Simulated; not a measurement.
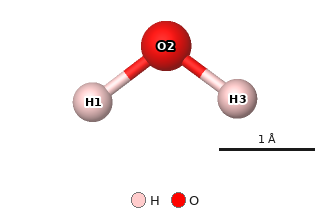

Figure 1. The structure as given in the input (ball-and-stick view, seen at a tilt; atoms are numbered from 1 in the order of the input). Bond lengths as drawn: H–O 0.96 to 0.98 Å.

H2O: geometry relaxation

System: H2O.
Method: RKS PBE0-D4/def2-TZVP.

Figures and captions count atoms from 1; the log counts them from 0 in places.

**The program's output**
```
Functional definition: PBE0
  name "PBE0"
  cite "Adamo & Barone, J. Chem. Phys. 110, 6158 (1999) doi:10.1063/1.478522"
  cite "Perdew, Burke & Ernzerhof, Phys. Rev. Lett. 77, 3865 (1996) doi:10.1103/PhysRevLett.77.3865"
  parent pbe
  parameter a = 0.25
  parameter kappa = 0.804
  parameter beta = 0.06672455060314922
  exchange = (1 - a)*pbe_x(kappa = kappa, mu = beta*pi^2/3) + a*exact_x
  correlation = pbe_c(beta = beta)
239 factors; their error is unknown
mean field evaluation 1: about -2074.4222 eV, gradient 5.0e1 eV
mean field evaluation 2: about -2069.5162 eV, gradient 7.3e1 eV
mean field evaluation 4: about -2078.3222 eV, gradient 1.7e-1 eV
mean field evaluation 8: about -2078.3257 eV, gradient 2.5e-1 eV
mean field -2078.32579693 eV, -76.3770642973 hartree, gradient 3.2e-5 eV, S^2 0.000000; 0 other end points of the search recorded, 0 dependent functions left out
the calculation of the forces begins
reference -2078.32581106 eV, -76.3770648168 hartree; 5, 5 occupied and 38, 38 virtual orbitals, 239 factors
relax step   1: F+E_penalty+E_count = -2078.33006906 eV  Δ(F+E_penalty+E_count) = +0.000e0 eV  max|allowed force component| = 8.097e-1 eV/Å  Δτ_max = 0.0000 Å  (22 SCF iters, accepted)
these checks for a lower state are left out or cut short: starts, cluster_reference, orbital_swaps, neighbouring_geometries, increment
239 factors; their error is unknown
mean field evaluation 16: about -2078.3279 eV, gradient 8.9e-1 eV
mean field -2078.33266953 eV, -76.3773168609 hartree, gradient 1.2e-5 eV, S^2 0.000000; 0 other end points of the search recorded, 0 dependent functions left out
the calculation of the forces begins
reference -2078.33268355 eV, -76.3773173761 hartree; 5, 5 occupied and 38, 38 virtual orbitals, 239 factors
relax step   2: F+E_penalty+E_count = -2078.33692703 eV  Δ(F+E_penalty+E_count) = -6.858e-3 eV  max|allowed force component| = 1.771e-1 eV/Å  Δτ_max = 0.0101 Å  (27 SCF iters, accepted)
these checks for a lower state are left out or cut short: starts, cluster_reference, orbital_swaps, neighbouring_geometries, increment
239 factors; their error is unknown
mean field -2078.33307351 eV, -76.3773317066 hartree, gradient 1.2e-5 eV, S^2 0.000000; 0 other end points of the search recorded, 0 dependent functions left out
the calculation of the forces begins
reference -2078.33308752 eV, -76.3773322215 hartree; 5, 5 occupied and 38, 38 virtual orbitals, 239 factors
relax step   3: F+E_penalty+E_count = -2078.33733003 eV  Δ(F+E_penalty+E_count) = -4.030e-4 eV  max|allowed force component| = 1.001e-2 eV/Å  Δτ_max = 0.0040 Å  (28 SCF iters, accepted)
these checks for a lower state are left out or cut short: starts, cluster_reference, orbital_swaps, neighbouring_geometries, increment
239 factors; their error is unknown
mean field evaluation 32: about -2078.3295 eV, gradient 2.5e-1 eV
mean field -2078.33307680 eV, -76.3773318275 hartree, gradient 1.2e-5 eV, S^2 0.000000; 0 other end points of the search recorded, 0 dependent functions left out
the calculation of the forces begins
reference -2078.33309080 eV, -76.3773323422 hartree; 5, 5 occupied and 38, 38 virtual orbitals, 239 factors
relax step   4: F+E_penalty+E_count = -2078.33733256 eV  Δ(F+E_penalty+E_count) = -2.525e-6 eV  max|allowed force component| = 8.505e-4 eV/Å  Δτ_max = 0.0003 Å  (27 SCF iters, accepted)
```

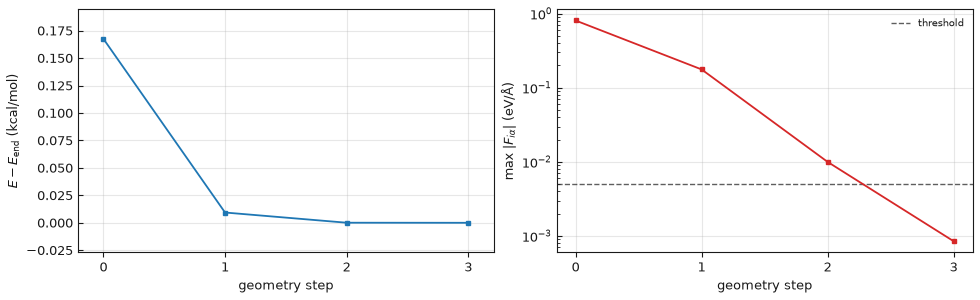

Figure 2. Progress of the relaxation, step by step (the first geometry is step 0 here and step 1 in the log). The energy falls by 0.17 kcal/mol in 3 geometry steps. The largest force component goes from 0.81 to 0.00085 eV/Å. H1 moves most after the best rigid fit: 0.014 Å. Largest moves by element: H 0.014 Å, O 0.006 Å. Among the contacts that change: H1–O2 0.975 → 0.960 Å. (Atoms are counted from 1 in the order of the input.)

```
239 factors; their error is unknown
mean field -2078.33307680 eV, -76.3773318275 hartree, gradient 1.2e-5 eV, S^2 0.000000; 1 other end points of the search recorded, 0 dependent functions left out
the calculation of the forces begins
reference -2078.33309080 eV, -76.3773323422 hartree; 5, 5 occupied and 38, 38 virtual orbitals, 239 factors
Total energy: -2078.33734656 eV, -76.3774887386 hartree
Atom 0 at     0.669784    -0.797729     1.508397 Å, force    -0.000190    -0.000462    -0.000086 eV/Å
Atom 1 at     1.617031    -0.736067     1.648752 Å, force     0.000524     0.000851     0.000183 eV/Å
Atom 2 at     1.938839    -1.637248     1.577419 Å, force    -0.000334    -0.000388    -0.000097 eV/Å
Dipole moment:    -0.230623    -0.355038    -0.078057 e Å
```

**Trajectory as extended XYZ (Å, eV, eV/Å), 4 frames, from step=1 to step=4**
```
3
Properties=species:S:1:pos:R:3:forces:R:3 step=1 energy=-2078.33007
H     0.6575   -0.7914    1.5075    0.8097  -0.0553   0.1060
O     1.6210   -0.7404    1.6487   -0.7257   0.1137  -0.0867
H     1.9471   -1.6393    1.5783   -0.0840  -0.0584  -0.0193
3
Properties=species:S:1:pos:R:3:forces:R:3 step=2 energy=-2078.33693
H     0.6667   -0.7955    1.5083    0.1771  -0.0253   0.0215
O     1.6174   -0.7378    1.6486   -0.1477   0.0495  -0.0143
H     1.9415   -1.6377    1.5777   -0.0294  -0.0242  -0.0072
3
Properties=species:S:1:pos:R:3:forces:R:3 step=3 energy=-2078.33733
H     0.6699   -0.7980    1.5084    0.0044   0.0044   0.0012
O     1.6172   -0.7358    1.6488   -0.0067  -0.0100  -0.0022
H     1.9386   -1.6373    1.5774    0.0023   0.0056   0.0010
3
Properties=species:S:1:pos:R:3:forces:R:3 step=4 energy=-2078.33733
H     0.6698   -0.7977    1.5084   -0.0002  -0.0005  -0.0001
O     1.6170   -0.7361    1.6488    0.0005   0.0009   0.0002
H     1.9388   -1.6372    1.5774   -0.0003  -0.0004  -0.0001
```

This output came from the following input.

**Input**
```yaml
crystal:
  periodic: [false, false, false]
  atoms:
    - {symbol: H, position_ang: [0.657547, -0.791362, 1.507508]}
    - {symbol: O, position_ang: [1.621020, -0.740430, 1.648746]}
    - {symbol: H, position_ang: [1.947087, -1.639252, 1.578313]}
basis:
  gaussian: {orbitals: def2-TZVP}
hamiltonian: {xc: pbe0, dispersion: d4}
relax: {f_tol: 0.005, max_steps: 200}
```

Launch command:
```bash
dft run in.yaml --threads 8 --pin off --events-out ev --progress --plain --max-ram 19148MiB
```

**Summary**

| quantity | value |
| --- | --- |
| outcome | converged |
| total energy | −2078.3373 eV |
| mean-field energy | −2078.3331 eV |
| dispersion energy | −0.0043 eV |
| SCF solution under orbital rotations | stable |
| largest force (length of the vector) at the end | 0.001 eV/Å |
| dipole moment | 2.07 D |
| hardware | 8 threads of Arm Neoverse V2, 23 GiB of memory available, shared host |
| peak memory | 0.57 GiB |

Cost: the PBE0-D4/def2-TZVP relaxation behind this (3 atoms in its input) took 0.4 s on 8 threads of Arm Neoverse V2. The machine was shared with other jobs. The program was a development build.
